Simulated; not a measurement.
# Run report: Zn24IO23 (charge +1), field-gradient calculation (part 1 of 2)

Zn24IO23 (defect cell, 48 atoms in the cell, total charge +1), computed with DFT, PBE, plane waves, PAW, no spin polarisation.

The structure derives from an entry of the Crystallography Open Database.

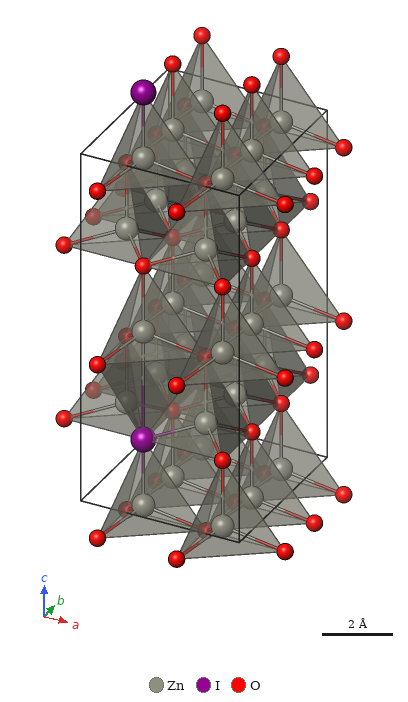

Fig. 1: The structure as given in the input (polyhedral view of the cell of the calculation, seen slightly off an axis; polyhedra are completed across the faces of the cell). An atom can appear more than once, as a periodic image.

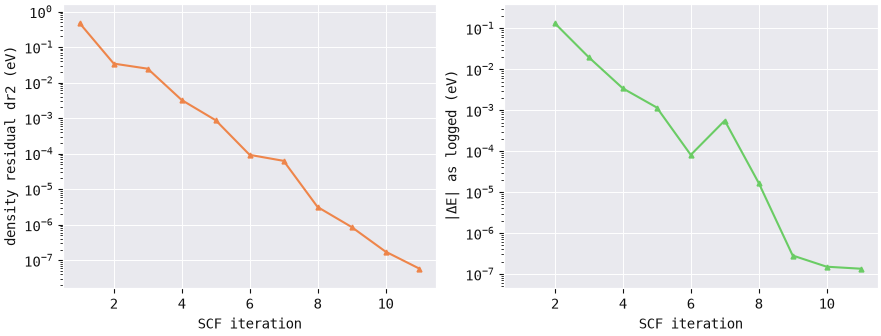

Fig. 2: Convergence of the self-consistent field: density residual dr2 and size of the energy change against the SCF iteration. The residual falls at every step.

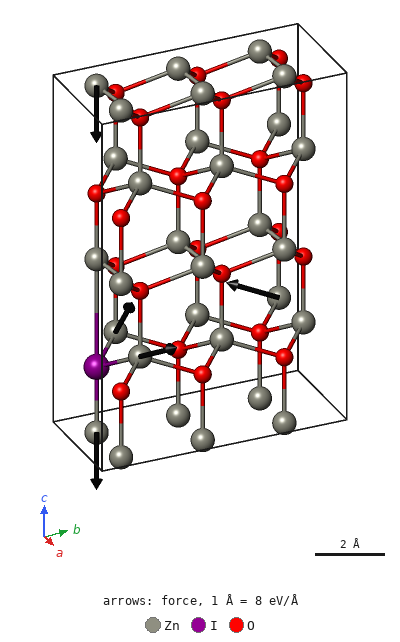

Fig. 3: Forces on the atoms as black arrows (ball-and-stick view of the cell of the calculation, seen slightly off an axis); the smallest are left out. The largest act on Zn13 (13.85 eV/Å); Zn5 (13.45 eV/Å); Zn1, Zn7 (13.37 eV/Å). Atoms are counted from 1 in the order of the input and aren't labelled in the picture. The geometry is not a stationary point of this energy.

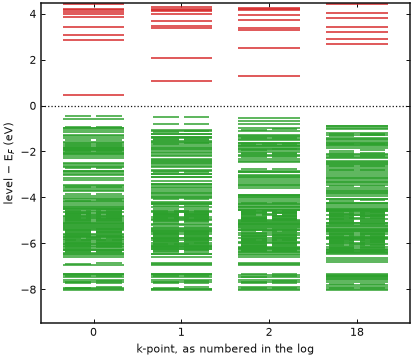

Fig. 4: Kohn–Sham levels near the Fermi level (dotted) at the few k-points that the log prints; levels within 0.02 eV of each other stand side by side. Among these points the highest filled and lowest empty levels are 0.92 eV apart, which is the gap on the mesh.

The input and output of the run follow.

The input:
```yaml
crystal:
  lattice:
    - [6.498616, 0.0, 0.0]
    - [-4.873962, 8.4419498181, 0.0]
    - [0.0, 0.0, 10.411418]
  atoms:
    - { symbol: Zn, position: [0.1666666666, 0.2222222222, 0.25] }
    - { symbol: Zn, position: [0.1666666666, 0.2222222222, 0.75] }
    - { symbol: Zn, position: [0.1666666666, 0.5555555556, 0.25] }
    - { symbol: Zn, position: [0.1666666666, 0.5555555556, 0.75] }
    - { symbol: Zn, position: [0.1666666666, 0.8888888889, 0.25] }
    - { symbol: Zn, position: [0.1666666666, 0.8888888889, 0.75] }
    - { symbol: Zn, position: [0.6666666666, 0.2222222222, 0.25] }
    - { symbol: Zn, position: [0.6666666666, 0.2222222222, 0.75] }
    - { symbol: Zn, position: [0.6666666666, 0.5555555556, 0.25] }
    - { symbol: Zn, position: [0.6666666666, 0.5555555556, 0.75] }
    - { symbol: Zn, position: [0.6666666666, 0.8888888889, 0.25] }
    - { symbol: Zn, position: [0.6666666666, 0.8888888889, 0.75] }
    - { symbol: Zn, position: [0.3333333334, 0.1111111111, 0.0] }
    - { symbol: Zn, position: [0.3333333334, 0.1111111111, 0.5] }
    - { symbol: Zn, position: [0.3333333334, 0.4444444444, 0.0] }
    - { symbol: Zn, position: [0.3333333334, 0.4444444444, 0.5] }
    - { symbol: Zn, position: [0.3333333334, 0.7777777778, 0.0] }
    - { symbol: Zn, position: [0.3333333334, 0.7777777778, 0.5] }
    - { symbol: Zn, position: [0.8333333334, 0.1111111111, 0.0] }
    - { symbol: Zn, position: [0.8333333334, 0.1111111111, 0.5] }
    - { symbol: Zn, position: [0.8333333334, 0.4444444444, 0.0] }
    - { symbol: Zn, position: [0.8333333334, 0.4444444444, 0.5] }
    - { symbol: Zn, position: [0.8333333334, 0.7777777778, 0.0] }
    - { symbol: Zn, position: [0.8333333334, 0.7777777778, 0.5] }
    - { symbol: I, position: [0.3333333334, 0.1111111111, 0.189505] }
    - { symbol: O, position: [0.3333333334, 0.1111111111, 0.689505] }
    - { symbol: O, position: [0.3333333334, 0.4444444444, 0.189505] }
    - { symbol: O, position: [0.3333333334, 0.4444444444, 0.689505] }
    - { symbol: O, position: [0.3333333334, 0.7777777778, 0.189505] }
    - { symbol: O, position: [0.3333333334, 0.7777777778, 0.689505] }
    - { symbol: O, position: [0.8333333334, 0.1111111111, 0.189505] }
    - { symbol: O, position: [0.8333333334, 0.1111111111, 0.689505] }
    - { symbol: O, position: [0.8333333334, 0.4444444444, 0.189505] }
    - { symbol: O, position: [0.8333333334, 0.4444444444, 0.689505] }
    - { symbol: O, position: [0.8333333334, 0.7777777778, 0.189505] }
    - { symbol: O, position: [0.8333333334, 0.7777777778, 0.689505] }
    - { symbol: O, position: [0.1666666666, 0.2222222222, 0.439505] }
    - { symbol: O, position: [0.1666666666, 0.2222222222, 0.939505] }
    - { symbol: O, position: [0.1666666666, 0.5555555556, 0.439505] }
    - { symbol: O, position: [0.1666666666, 0.5555555556, 0.939505] }
    - { symbol: O, position: [0.1666666666, 0.8888888889, 0.439505] }
    - { symbol: O, position: [0.1666666666, 0.8888888889, 0.939505] }
    - { symbol: O, position: [0.6666666666, 0.2222222222, 0.439505] }
    - { symbol: O, position: [0.6666666666, 0.2222222222, 0.939505] }
    - { symbol: O, position: [0.6666666666, 0.5555555556, 0.439505] }
    - { symbol: O, position: [0.6666666666, 0.5555555556, 0.939505] }
    - { symbol: O, position: [0.6666666666, 0.8888888889, 0.439505] }
    - { symbol: O, position: [0.6666666666, 0.8888888889, 0.939505] }
total_charge: 1
kpoints:
  mp_grid: { grid: [4, 3, 3] }
scf:
  occupations: { method: fermi_dirac, width: 0.01 }
  eigensolver: { kind: davidson }
hamiltonian:
  xc: pbe
  pseudopotentials: { kind: paw }
output:
  forces: true
  stress: true
  populations: true
  efg:
    quadrupole_moments_barn: { Zn: 0.122, I: -0.68822, O: -0.02558 }
    contact_densities: true
basis:
  precision: f64
```

Launched with:
```bash
dft run input.yaml --threads 4 --pin off --max-ram 8192MiB --backend cpu --events-out ev --progress --plain --runs-dir out
```

What the program printed:
```
I: output.efg is read without spin–orbit coupling, which moves field gradients at and beside such atoms by some per cent and up to a factor of two; PAW files take it under magnetization.noncollinear and magnetization.spin_orbit
Engine: dft, aarch64-unknown-linux-gnu
Pseudopotentials: kind: paw
Pseudopotential: Zn, paw, valence charge 12, recommended cutoff 420 eV (normal), Zn.paw
Pseudopotential: I, paw, valence charge 17, recommended cutoff 420 eV (normal), I.paw
Pseudopotential: O, paw, valence charge 6, recommended cutoff 420 eV (normal), O.paw
Functional definition: PBE
  parameter kappa = 0.804
  parameter beta = 0.06672455060314922
  exchange = pbe_x(kappa = kappa, mu = beta*pi^2/3)
  correlation = pbe_c(beta = beta)
Crystal: 48 atoms, lattice volume = 571.181 Å³
Basis set: ecut = 420 eV, 11187 PW (Γ), exchange–correlation on 90×144×144 points (8 copies of the dense FFT grid, shifted against one another)
Bands: 269, of which v1, the nominal top of the filled ones, is band 221 counted from 1 (220 counted from 0)
Symmetry: 1 space group operations
Space group: P1 (ITA 1), of the structure as read, at distance tolerance 8.3e-5 Å
k-points: 19 of 36 (time reversal used)
Non-local potential: Zn, projectors of the file, l = 0: 2, l = 1: 2, l = 2: 3, l = 3: 1
Non-local potential: I, projectors of the file, l = 0: 2, l = 1: 2, l = 2: 2, l = 3: 2
Non-local potential: O, projectors of the file, l = 0: 2, l = 1: 2, l = 2: 1
PAW form: soft (Blöchl's): semilocal exchange-correlation on the pseudo side does not see the compensation charge
PAW one-centre angular grid: Zn, 590 points (default); XC on 64 Gauss nodes
PAW one-centre angular grid: I, 590 points (default); XC on 64 Gauss nodes
PAW one-centre angular grid: O, 110 points (default); XC on 64 Gauss nodes
Initial density: superposition of atomic densities (neutral atoms scaled as one to the charged cell's electrons: chi_scale 0, normalization atom), corrected by the library's trained network
Initial wavefunctions: pseudopotential atomic-orbital guess
Functional: x = pbe(κ = 0.804, μ = 0.2195149727645171), c = pbe(β = 0.06672455060314922)
SCF iter   1: F=—  HF=-100225.913958 eV  |F-HF|=—  |Δ(HF+E_count)|=         —  Δρ=1.12e-2  dr2=4.66e-1  ethr=1.77e-3  ⟨swp⟩=12.0  Hψ=23970  notcnv=0
preconditioner: auto → Resta (q_TF=auto, 2.614 Å⁻¹)  ε∞=7.3  [insulator: Δε(μ)=1.053 eV  Ē_g=12.866 eV  σ=0.010 eV  W_gap=1.00  n_scr=172 (ndim 8)  ℏωp=32.3 eV  f_vac=0.032  D(μ)=0.00/eV (n_scr^D=0)  ε∞_Penn≈7.3]
iter 2 solved again at ethr=7.78e-6 eV; its pass at ethr=1.05e-4 eV (dr2=3.44e-2 eV) is discarded
SCF iter   2: F=—  HF=-100225.781678 eV  |F-HF|=—  |Δ(HF+E_count)|=   1.32e-1  Δρ=1.99e-3  dr2=3.42e-2  ethr=7.78e-6  ⟨swp⟩=7.2  Hψ=25915  notcnv=0  defer=132
SCF iter   3: F=—  HF=-100225.762174 eV  |F-HF|=—  |Δ(HF+E_count)|=   1.95e-2  Δρ=1.83e-3  dr2=2.46e-2  ethr=7.73e-6  ⟨swp⟩=7.5  Hψ=14719  notcnv=0  defer=43
SCF iter   4: F=—  HF=-100225.758769 eV  |F-HF|=—  |Δ(HF+E_count)|=   3.41e-3  Δρ=7.76e-4  dr2=3.23e-3  ethr=5.58e-6  ⟨swp⟩=6.3  Hψ=14790  notcnv=0  defer=21
SCF iter   5: F=—  HF=-100225.759926 eV  |F-HF|=—  |Δ(HF+E_count)|=   1.16e-3  Δρ=4.52e-4  dr2=8.72e-4  ethr=7.30e-7  ⟨swp⟩=6.5  Hψ=14522  notcnv=0  defer=39
SCF iter   6: F=—  HF=-100225.760007 eV  |F-HF|=—  |Δ(HF+E_count)|=   8.10e-5  Δρ=1.25e-4  dr2=9.25e-5  ethr=1.97e-7  ⟨swp⟩=5.6  Hψ=11126  notcnv=0  defer=39
SCF iter   7: F=—  HF=-100225.760565 eV  |F-HF|=—  |Δ(HF+E_count)|=   5.58e-4  Δρ=1.17e-4  dr2=6.27e-5  ethr=2.09e-8  ⟨swp⟩=5.2  Hψ=14424  notcnv=0  defer=23
SCF iter   8: F=—  HF=-100225.760548 eV  |F-HF|=—  |Δ(HF+E_count)|=   1.67e-5  Δρ=2.47e-5  dr2=3.15e-6  ethr=1.42e-8  ⟨swp⟩=4.7  Hψ=11742  notcnv=0  defer=20
SCF iter   9: F=—  HF=-100225.760548 eV  |F-HF|=—  |Δ(HF+E_count)|=   2.83e-7  Δρ=1.48e-5  dr2=8.63e-7  ethr=7.12e-10  ⟨swp⟩=4.6  Hψ=13527  notcnv=0  defer=16
SCF iter  10: F=—  HF=-100225.760548 eV  |F-HF|=—  |Δ(HF+E_count)|=   1.51e-7  Δρ=5.40e-6  dr2=1.75e-7  ethr=1.95e-10  ⟨swp⟩=4.5  Hψ=11069  notcnv=0  defer=12
SCF iter  11: F=-100225.760548 eV  HF=-100225.760548 eV  |F-HF|=5.14e-8  |Δ(HF+E_count)|=   1.35e-7  Δρ=3.30e-6  dr2=5.78e-8  ethr=3.96e-11  ⟨swp⟩=3.4  Hψ=13093  notcnv=0  defer=5
SCF 1 converged in 11 iterations: F = -100225.760548 eV  dr2 = 5.78e-8
  Residual-converged pass: ⟨swp⟩=2.4  Hψ=9321  notcnv=0  max |occ|·‖R‖ = 6.4e-6 eV (tolerance 6.7e-6 eV)  dr2=5.79e-8  dr2_onsite=3.83e-8  max |Δocc| = 0.0e0
  greatest PAW one-centre occupation: 1.000 electrons in one spin orbital (limit 2), on the I atom at site 24 (counted from 0), in its partial waves of l = 2
SCF converged after 11 iterations
Free energy (F): -100225.760548 eV
Harris-Foulkes:  -100225.760548 eV  (|F-HF|=5.14e-8)
Internal energy: -100225.760548 eV  (E = F + TS)
E sigma→0 (E₀):  -100225.760548 eV
Fermi energy:    8.488750 eV
--- Per-component energies (eV) ---
  E_band       = 606.531503
  E_kinetic    = 7376.401263
  E_local      = -49482.136530  (includes V_loc(G=0)·N_el)
  E_nonlocal   = 15871.082264
  E_hartree    = 20632.710386
  E_xc         = -5103.311200
  E_vxc        = -3525.489672  (∫ρ·V_xc dr)
  E_paw        = -52404.691423  (= ΣΔE_a)
  E_vpaw       = -10898.816981  (= ΣTr[D̂ρ^β])
  E_aug_tail   = 0.048417  (compensation charges beyond the density's cutoff)
  E_ewald      = -37115.863725
  E_smearing   = -0.000000  (= −TS)
  E_closure    = -0.000000  (closes the sum)
  E_deformation_potential = 14.688054  (in the stress; not in F)
  Σ components = -100225.760548   (vs F -100225.760548, Δ=0.00e0)
--- Forces (eV/Å), atoms counted from 1 ---
  atom   1  Zn   -10.86793582     6.46490143     4.34330630
  atom   2  Zn    -0.05921394     0.07130413    -0.29979870
  atom   3  Zn     0.02410480     0.04068095     0.13542581
  atom   4  Zn     0.00141219     0.00417773    -0.17739566
  atom   5  Zn     0.00565187   -12.73524805     4.31206719
  atom   6  Zn     0.00042988    -0.10848987    -0.28420668
  atom   7  Zn    10.86876883     6.46073270     4.34545136
  atom   8  Zn     0.05919467     0.07178450    -0.29982959
  atom   9  Zn    -0.02423008     0.11796399     0.16932235
  atom  10  Zn    -0.00142973     0.00545674    -0.18384252
  atom  11  Zn    -0.00561797    -0.31180973     0.22178899
  atom  12  Zn    -0.00044588    -0.04410436    -0.20858506
  atom  13  Zn     0.00018378    -0.02481677   -13.84944567
  atom  14  Zn     0.00008973    -0.02381516     0.68556268
  atom  15  Zn    -0.06086828     0.26606449    -0.34605617
  atom  16  Zn    -0.01143859     0.19458820     0.14792211
  atom  17  Zn     0.13154209    -0.20227278    -0.34660233
  atom  18  Zn     0.10459182    -0.11699867     0.14866068
  atom  19  Zn    -0.00016343    -0.10625277    -0.52049035
  atom  20  Zn    -0.00009094    -0.12965293     0.23206296
  atom  21  Zn     0.06091149     0.26015287    -0.34991951
  atom  22  Zn     0.01146154     0.18840458     0.14958519
  atom  23  Zn    -0.13156596    -0.19525739    -0.35112212
  atom  24  Zn    -0.10459404    -0.11332184     0.15000501
  atom  25  I     -0.00080681    -0.02636107     0.71104585
  atom  26  O     -0.00001836     0.00924904     0.01650206
  atom  27  O     -0.11819796    -0.24589983     0.19251455
  atom  28  O      0.00627873    -0.06476330     0.05723695
  atom  29  O     -0.18080719     0.06065363     0.19594048
  atom  30  O     -0.02590559     0.04414367     0.05720791
  atom  31  O      0.00021833     0.37527809     0.29163804
  atom  32  O      0.00004604     0.03484027     0.04351446
  atom  33  O      0.11792983    -0.24140476     0.19092424
  atom  34  O     -0.00626107    -0.06578024     0.05786100
  atom  35  O      0.18090098     0.03562162     0.19855233
  atom  36  O      0.02593798     0.04294457     0.05795035
  atom  37  O     -0.07840861    -0.01162426    -0.26509587
  atom  38  O      0.14715219    -0.16346035     0.14296749
  atom  39  O     -0.01329957    -0.02937762    -0.10867341
  atom  40  O     -0.01272703    -0.02745742     0.26918932
  atom  41  O     -0.00116995    -0.01091260    -0.24193410
  atom  42  O     -0.00188868     0.26902298     0.11669783
  atom  43  O      0.07838387    -0.01334112    -0.26618917
  atom  44  O     -0.14719715    -0.16484076     0.14394976
  atom  45  O      0.01329147    -0.02703923    -0.11889235
  atom  46  O      0.01266278    -0.01895630     0.27681757
  atom  47  O      0.00125725     0.09663152    -0.15717017
  atom  48  O      0.00188413     0.10866385     0.31355981
  max |Σ_I F_I| component: 1.88e-5 eV/Å
--- Stress (GPa, compression-positive) ---
       15.397039      -0.000978       0.000189
       -0.000978      15.330364       0.008031
        0.000189       0.008031      17.246069
  P = ⅓ Tr σ = 15.9912 GPa (159.912 kbar)
--- PAW observables at the nuclei: V_zz in 10²¹ V/m², potentials from the cell's mean, atoms counted from 1 ---
  atom   1  Zn V_zz =    -2.513697   η = 0.2815   by run symmetry: allowed   C_q = -7.4153 MHz
            electrostatic potential = -3943.643539 V   contact ρ = 166609.840013 e/Å³
  atom   2  Zn V_zz =    +0.599238   η = 0.3281   by run symmetry: allowed   C_q = +1.7677 MHz
            electrostatic potential = -3946.023531 V   contact ρ = 166591.129370 e/Å³
  atom   3  Zn V_zz =    -0.460543   η = 0.1515   by run symmetry: allowed   C_q = -1.3586 MHz
            electrostatic potential = -3945.760693 V   contact ρ = 166591.083503 e/Å³
  atom   4  Zn V_zz =    +0.327770   η = 0.0130   by run symmetry: allowed   C_q = +0.9669 MHz
            electrostatic potential = -3946.128946 V   contact ρ = 166591.079848 e/Å³
  atom   5  Zn V_zz =    -2.302050   η = 0.0998   by run symmetry: allowed   C_q = -6.7909 MHz
            electrostatic potential = -3943.703713 V   contact ρ = 166609.836374 e/Å³
  atom   6  Zn V_zz =    +0.562749   η = 0.4005   by run symmetry: allowed   C_q = +1.6601 MHz
            electrostatic potential = -3946.046237 V   contact ρ = 166591.136047 e/Å³
  atom   7  Zn V_zz =    -2.515427   η = 0.2785   by run symmetry: allowed   C_q = -7.4204 MHz
            electrostatic potential = -3943.642066 V   contact ρ = 166609.838351 e/Å³
  atom   8  Zn V_zz =    +0.600210   η = 0.3297   by run symmetry: allowed   C_q = +1.7706 MHz
            electrostatic potential = -3946.023647 V   contact ρ = 166591.129643 e/Å³
  atom   9  Zn V_zz =    -0.547634   η = 0.0317   by run symmetry: allowed   C_q = -1.6155 MHz
            electrostatic potential = -3945.717146 V   contact ρ = 166591.236184 e/Å³
  atom  10  Zn V_zz =    +0.350004   η = 0.0102   by run symmetry: allowed   C_q = +1.0325 MHz
            electrostatic potential = -3946.126239 V   contact ρ = 166591.090169 e/Å³
  atom  11  Zn V_zz =    -0.685340   η = 0.7179   by run symmetry: allowed   C_q = -2.0217 MHz
            electrostatic potential = -3945.598152 V   contact ρ = 166591.449142 e/Å³
  atom  12  Zn V_zz =    +0.426448   η = 0.2381   by run symmetry: allowed   C_q = +1.2580 MHz
            electrostatic potential = -3946.097300 V   contact ρ = 166591.107740 e/Å³
  atom  13  Zn V_zz =    -2.204050   η = 0.0377   by run symmetry: allowed   C_q = -6.5018 MHz
            electrostatic potential = -3943.705678 V   contact ρ = 166610.038894 e/Å³
  atom  14  Zn V_zz =    +0.143863   η = 0.4888   by run symmetry: allowed   C_q = +0.4244 MHz
            electrostatic potential = -3945.684562 V   contact ρ = 166591.872899 e/Å³
  atom  15  Zn V_zz =    +0.510247   η = 0.8269   by run symmetry: allowed   C_q = +1.5052 MHz
            electrostatic potential = -3945.826289 V   contact ρ = 166591.337440 e/Å³
  atom  16  Zn V_zz =    +0.401590   η = 0.1847   by run symmetry: allowed   C_q = +1.1847 MHz
            electrostatic potential = -3945.984993 V   contact ρ = 166591.047865 e/Å³
  atom  17  Zn V_zz =    +0.452432   η = 0.7641   by run symmetry: allowed   C_q = +1.3346 MHz
            electrostatic potential = -3945.818735 V   contact ρ = 166591.292470 e/Å³
  atom  18  Zn V_zz =    +0.321660   η = 0.4036   by run symmetry: allowed   C_q = +0.9489 MHz
            electrostatic potential = -3945.978783 V   contact ρ = 166590.998622 e/Å³
  atom  19  Zn V_zz =    +0.720960   η = 0.8945   by run symmetry: allowed   C_q = +2.1268 MHz
            electrostatic potential = -3945.634401 V   contact ρ = 166591.507442 e/Å³
  atom  20  Zn V_zz =    -0.345391   η = 0.8427   by run symmetry: allowed   C_q = -1.0189 MHz
            electrostatic potential = -3945.880544 V   contact ρ = 166591.053821 e/Å³
  atom  21  Zn V_zz =    +0.522342   η = 0.8525   by run symmetry: allowed   C_q = +1.5409 MHz
            electrostatic potential = -3945.825204 V   contact ρ = 166591.363757 e/Å³
  atom  22  Zn V_zz =    +0.414085   η = 0.1559   by run symmetry: allowed   C_q = +1.2215 MHz
            electrostatic potential = -3945.986122 V   contact ρ = 166591.072555 e/Å³
```

The run behind this (48 atoms in its input) took 6.3 min of wall time on 4 threads of Arm Neoverse V2, with a peak memory of 4.2 GiB. The host was shared with other jobs. The program was a development build.
